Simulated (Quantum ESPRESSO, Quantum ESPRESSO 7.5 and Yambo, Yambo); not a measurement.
## A GW chain in Yambo: AlAs (F-43m)

Wanted: ground state, empty states, screening and self-energy for AlAs (F-43m).

Method: PBE and many-body steps on it, plane waves, in Quantum ESPRESSO 7.5 and Yambo 5.3.0.

**What was measured.**

- Gap 3.018 eV: lowest direct gap at Gamma; earlier measurement quoted from literature, technique not stated; 300 K; bulk crystal (pure AlAs, literature value used as model input) (quoted in “Simultaneous Measurement of Mid-Infrared Refractive Indices in Thin-Film Heterostructures: Methodology and Results for GaAs/AlGaAs”, 2023, arxiv:2301.08293).

This is a report of a sequence of runs, with most program output left out.

**1. The structure**

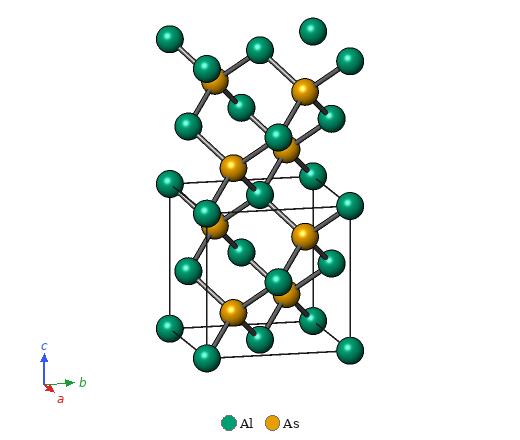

The cell as given, slightly off an axis (aluminium teal, arsenic orange). 1×1×2 cells are drawn. This picture shows the conventional cell, with its axes. Bonds to atoms that aren't drawn are left out. Some periodic images of atoms are drawn too.

The cell and positions come from the Crystallography Open Database and are kept as given unless a step says otherwise.

**2. Ground state**

This step: Quantum ESPRESSO 7.5; DFT, PBE with spin-orbit coupling, plane waves, norm-conserving pseudopotentials.

The ground-state density comes first.

pw.in reads:

```
&control
  calculation = 'scf'
  prefix = 'x'
  outdir = 'o'
  pseudo_dir = 'pseudo'
/
&system
  ibrav = 0
  nat = 2
  ntyp = 2
  ecutwfc = 100.0
  nbnd = 36
  force_symmorphic = .true.
  noncolin = .true.
  lspinorb = .true.
/
&electrons
  conv_thr = 1e-10
  electron_maxstep = 80
  mixing_beta = 0.5
/
ATOMIC_SPECIES
  Al 26.982 Al.upf
  As 74.922 As.upf
CELL_PARAMETERS angstrom
  0.0000000000 2.8304000000 2.8304000000
  2.8304000000 0.0000000000 2.8304000000
  2.8304000000 2.8304000000 -0.0000000000
ATOMIC_POSITIONS crystal
  Al 0.0000000000 0.0000000000 0.0000000000
  As 0.2500000000 0.2500000000 0.2500000000
K_POINTS automatic
  6 6 6 0 0 0
```

Launch:

```console
> OMP_NUM_THREADS=1 mpirun -n 4 pw.x -nk 4 -in pw.in > pw.out
```

Run time: 33 s. Hardware: 4 MPI ranks of Arm Neoverse V1, shared host; peak memory 0.59 GiB; 2.2 min of CPU time.

This step gave:

| Property | Result |
| --- | --- |
| total energy | -8369.3080 eV |
| gap | 1.339 eV |
| k of the valence top | 0, 0, 0 |
| k of the conduction bottom | 0, -0.5, -0.5 |
| least direct gap | 1.955 eV |

The gap is indirect, with the least direct gap 0.62 eV higher.

**3. Bands along the symmetry lines**

Levels along a band path, at the cheap level, show where the edges lie and whether the meshes to come will hold them.

pw.in reads:

```
&control
  calculation = 'bands'
  prefix = 'x'
  outdir = 'o'
  pseudo_dir = 'pseudo'
/
&system
  ibrav = 0
  nat = 2
  ntyp = 2
  ecutwfc = 100.0
  nbnd = 38
  force_symmorphic = .true.
  noncolin = .true.
  lspinorb = .true.
/
&electrons
  conv_thr = 1e-9
  electron_maxstep = 80
  diago_full_acc = .true.
  diago_thr_init = 5e-6
/
ATOMIC_SPECIES
  Al 26.982 Al.upf
  As 74.922 As.upf
CELL_PARAMETERS angstrom
  0.0000000000 2.8304000000 2.8304000000
  2.8304000000 0.0000000000 2.8304000000
  2.8304000000 2.8304000000 -0.0000000000
ATOMIC_POSITIONS crystal
  Al 0.0000000000 0.0000000000 0.0000000000
  As 0.2500000000 0.2500000000 0.2500000000
K_POINTS crystal
  50
  0.00000000 0.00000000 0.00000000 1
  -0.06250000 -0.06250000 0.00000000 1
  -0.12500000 -0.12500000 0.00000000 1
  -0.18750000 -0.18750000 0.00000000 1
  -0.25000000 -0.25000000 0.00000000 1
  -0.31250000 -0.31250000 0.00000000 1
  -0.37500000 -0.37500000 0.00000000 1
  -0.43750000 -0.43750000 0.00000000 1
  -0.50000000 -0.50000000 0.00000000 1
  -0.48437500 -0.48437500 0.03125000 1
  -0.46875000 -0.46875000 0.06250000 1
  -0.45312500 -0.45312500 0.09375000 1
  -0.43750000 -0.43750000 0.12500000 1
  -0.42187500 -0.42187500 0.15625000 1
  -0.40625000 -0.40625000 0.18750000 1
  -0.39062500 -0.39062500 0.21875000 1
  -0.37500000 -0.37500000 0.25000000 1
  -0.37500000 0.00000000 0.37500000 1
  -0.32812500 0.00000000 0.32812500 1
  -0.28125000 0.00000000 0.28125000 1
  -0.23437500 0.00000000 0.23437500 1
  -0.18750000 0.00000000 0.18750000 1
  -0.14062500 0.00000000 0.14062500 1
  -0.09375000 0.00000000 0.09375000 1
  -0.04687500 0.00000000 0.04687500 1
  0.00000000 0.00000000 0.00000000 1
  0.00000000 0.00000000 0.06250000 1
  0.00000000 0.00000000 0.12500000 1
  0.00000000 0.00000000 0.18750000 1
  0.00000000 0.00000000 0.25000000 1
  0.00000000 0.00000000 0.31250000 1
  0.00000000 0.00000000 0.37500000 1
  0.00000000 0.00000000 0.43750000 1
  -0.00000000 -0.00000000 0.50000000 1
  -0.06250000 -0.03125000 0.46875000 1
  -0.12500000 -0.06250000 0.43750000 1
  -0.18750000 -0.09375000 0.40625000 1
  -0.25000000 -0.12500000 0.37500000 1
  -0.31250000 -0.15625000 0.34375000 1
  -0.37500000 -0.18750000 0.31250000 1
  -0.43750000 -0.21875000 0.28125000 1
  -0.50000000 -0.25000000 0.25000000 1
  -0.50000000 -0.28125000 0.21875000 1
  -0.50000000 -0.31250000 0.18750000 1
  -0.50000000 -0.34375000 0.15625000 1
  -0.50000000 -0.37500000 0.12500000 1
  -0.50000000 -0.40625000 0.09375000 1
  -0.50000000 -0.43750000 0.06250000 1
  -0.50000000 -0.46875000 0.03125000 1
  -0.50000000 -0.50000000 0.00000000 1
```

Elapsed: 32 s, on 4 MPI ranks; peak memory 0.41 GiB.

Numbers from this step:

* gap: 1.339 eV
* k of the valence top: 0, 0, 0
* k of the conduction bottom: -0.5, -0.5, 0
* least direct gap: 1.955 eV

The gap is 1.339 eV, as in the run before at this level.

Electronic bands along the path, in eV, zero at the top of the highest filled band:

```tsv
point	band 23	band 24	band 25	band 26	band 27	band 28	band 29	band 30
Γ	0.00	0.00	0.00	0.00	1.96	1.96	4.17	4.17
X	-2.33	-2.33	-2.21	-2.21	1.34	1.34	2.20	2.20
U	-3.56	-3.47	-1.90	-1.90	2.14	2.15	4.85	4.91
jump to K	-3.56	-3.47	-1.90	-1.90	2.14	2.15	4.85	4.91
Γ	0.00	0.00	0.00	0.00	1.96	1.96	4.17	4.17
L	-1.01	-1.01	-0.84	-0.84	2.05	2.05	4.58	4.58
W	-3.35	-3.22	-2.92	-2.91	4.23	4.23	5.49	5.60
X	-2.33	-2.33	-2.21	-2.21	1.34	1.34	2.20	2.20
```

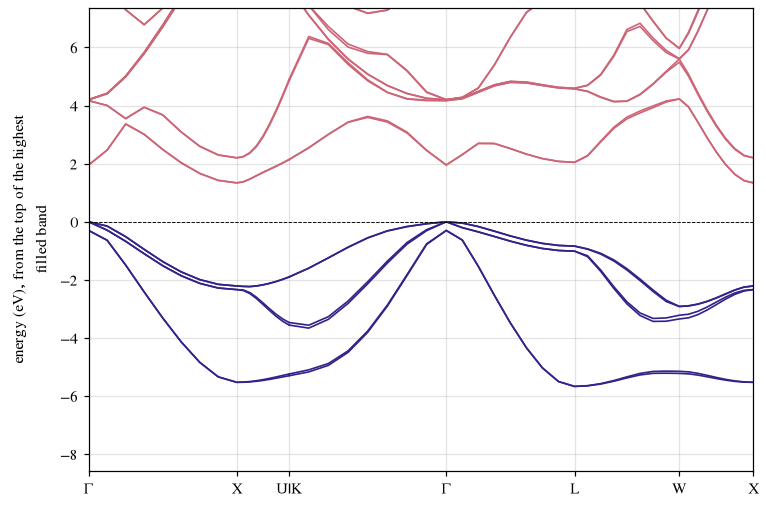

Electronic bands along the path; lines of filled and empty bands in two colours.

**4. Empty states on the mesh, 4×4×4 mesh, 462 bands**

The sums over transitions need many empty states on a uniform mesh; this step solves for them.

pw.in reads:

```
&control
  calculation = 'nscf'
  prefix = 'x'
  outdir = 'o'
  pseudo_dir = 'pseudo'
/
&system
  ibrav = 0
  nat = 2
  ntyp = 2
  ecutwfc = 100.0
  nbnd = 462
  force_symmorphic = .true.
  noncolin = .true.
  lspinorb = .true.
/
&electrons
  conv_thr = 1e-9
  electron_maxstep = 80
  diago_full_acc = .true.
  diago_thr_init = 5e-6
/
ATOMIC_SPECIES
  Al 26.982 Al.upf
  As 74.922 As.upf
CELL_PARAMETERS angstrom
  0.0000000000 2.8304000000 2.8304000000
  2.8304000000 0.0000000000 2.8304000000
  2.8304000000 2.8304000000 -0.0000000000
ATOMIC_POSITIONS crystal
  Al 0.0000000000 0.0000000000 0.0000000000
  As 0.2500000000 0.2500000000 0.2500000000
K_POINTS automatic
  4 4 4 0 0 0
```

Wall time 2.9 min (4 MPI ranks); peak memory 1.9 GiB; 11 min of CPU time.

Numbers from this step:

| Item | Value |
| --- | --- |
| gap | 1.339 eV |
| k of the valence top | 0, 0, 0 |
| k of the conduction bottom | 0, -0.5, -0.5 |
| least direct gap | 1.955 eV |
| k points computed | 8 |
| lowest point of the top converged band, above the valence top | 153.1796 eV |

On this mesh the gap is 1.339 eV.

**5. Conversion and set-up**

This step: Yambo 5.3.0; conversion and set-up on PBE with spin-orbit coupling, plane waves, norm-conserving pseudopotentials.

The states are converted to the many-body program's format and the q mesh is built.

Launch:

```console
> (cd o/x.save; p2y > p2y.log; mv SAVE ../..); yambo > setup.log
```

**6. Screening and self-energy, 4×4×4 mesh, 462 bands, screening to 231.3 eV**

G0W0 replaces the xc potential by the self-energy, built once from these orbitals. Only a window of levels is corrected, while the sums run over the empty bands that the input names.

This step: G0W0 on PBE with spin-orbit coupling, plane waves, norm-conserving pseudopotentials.

gw4.in reads:

```
HF_and_locXC
gw0
dyson
ppa
em1d
rim_cut
RandQpts= 1000000
RandGvec= 1 RL
EXXRLvcs= 100 Ry
VXCRLvcs= 400 Ry
Chimod= "HARTREE"
% BndsRnXp
 1 | 462 |
%
NGsBlkXp= 17 Ry
% LongDrXp
 1 | 1 | 1 |
%
% GbndRnge
 1 | 462 |
%
DysSolver= "n"
ExtendOut
PPAPntXp= 27.21138 eV
% QPkrange
 1 | 1 | 23 | 30 |
 7 | 7 | 23 | 30 |
%
```

Launch:

```console
> OMP_NUM_THREADS=1 mpirun -n 4 yambo -F gw4.in -J gw4 -C gw4 > gw4.log
```

This step gave:

* G0W0 gap on the points computed: 1.949 eV
* starting gap on the mesh: 1.339 eV
* k of the valence top: 0, 0, 0
* k of the conduction bottom: 0, -0.5, -0.5
* least direct G0W0 gap on the computed points: 2.750 eV
* Z at the valence top: 0.7878
* Z at the conduction bottom: 0.8043

The gap on the mesh goes from 1.34 eV to 1.95 eV, a correction of +0.61 eV.

Limits: finite bands, cutoff and mesh; coarse k mesh. v1 is the top filled band, c1 the lowest empty one. The levels before and after the correction (eV, zero at the valence-band top of each column):

```tsv
	conduction bottom	valence top
Kohn-Sham	1.34	0.00
G0W0	1.95	0.00
```

```tsv
	level	energy (eV)
Kohn-Sham	Γ v3-v1	0.000
Kohn-Sham	Γ c1-c2	1.955
Kohn-Sham	Γ c3	4.171
Kohn-Sham	(0 -0.5 -0.5) v3	-2.335
Kohn-Sham	(0 -0.5 -0.5) v2-v1	-2.210
Kohn-Sham	(0 -0.5 -0.5) c1-c2	1.339
Kohn-Sham	(0 -0.5 -0.5) c3	2.202
G0W0	Γ v3-v1	0.000
G0W0	Γ c1-c2	2.750
G0W0	Γ c3	4.923
G0W0	(0 -0.5 -0.5) v3	-2.496
G0W0	(0 -0.5 -0.5) v2-v1	-2.374
G0W0	(0 -0.5 -0.5) c1-c2	1.949
G0W0	(0 -0.5 -0.5) c3	2.927
```

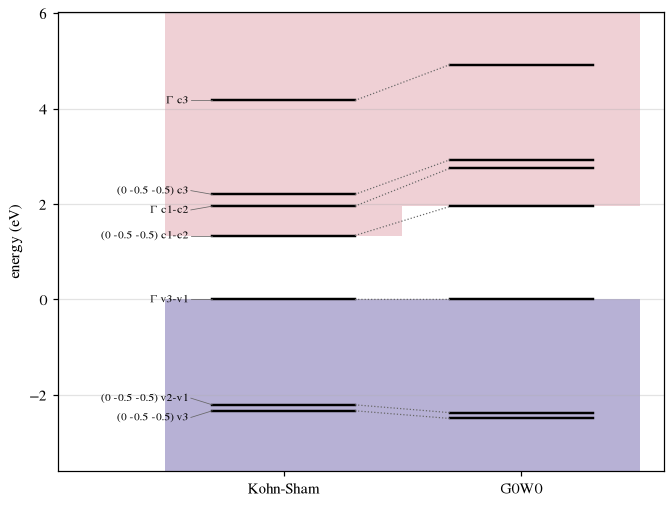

Levels before and after the correction. Shaded: valence and conduction bands.

**7. Where the time went**

Times are wall times on the hardware named with each run, good to a factor of about two.

```tsv
step	time	memory (GiB)
ground state	33 s	0.59
bands along the symmetry lines	32 s	0.41
empty states on the mesh	2.9 min	1.9
```

**8. Results**

```json
{
  "PBE gap": "1.34 eV, indirect",
  "G0W0 gap on the mesh": "1.95 eV",
  "GW settings": "4×4×4 mesh, 462 bands, screening to 231.3 eV, Godby-Needs plasmon pole",
  "known limits": "not at the basis limit; coarse k mesh"
}
```

What this shows: G0W0 moves the gap on the mesh from 1.34 eV to 1.95 eV (+0.61 eV), with Z of 0.79 and 0.80 at the edges. Only 2 of the mesh's irreducible points were corrected, so a valley elsewhere could overtake. The dearest step here is «screening and self-energy». Against experiment, by G0W0@PBE: the direct gap of 2.75 eV lies −0.27 eV from the measured 3.018 eV (direct, 300 K, quoted 2023). An exciton line or allowed optical edge lies below the quasiparticle gap by the binding energy; a forbidden edge can push the onset above it. The calculation has static nuclei and no excitons; a measured gap holds zero-point and thermal motion, which mostly lowers it. Bands and cutoff are finite, so the gap is not at the basis limit. The miss can reach some tenths of an eV and take either sign; the mesh is an error of its own. In the G0W0 run levels were corrected at 2 k points alone, so a gap called «on the mesh» is the least over those, and an edge elsewhere would be missed. The 4×4×4 mesh is coarse for this cell, which bears on the long-range parts of exchange and screening.

[Paths, hosts, dates, memory and timing lines, banners, echoed tables and standing remarks are left out of the program output.]

[Logs are printed without paths, hosts, clocks, repeated set-up lines and the standing remarks that a program may print on its own settings, such as how far it seeks lower states.]

[Runs of the session that timed out or met a known fault of the program may be left out.]

[Hosts, paths, dates, database ids (printed as entryN), source tags and the programs' standing remarks are cut or masked in the printed files.]
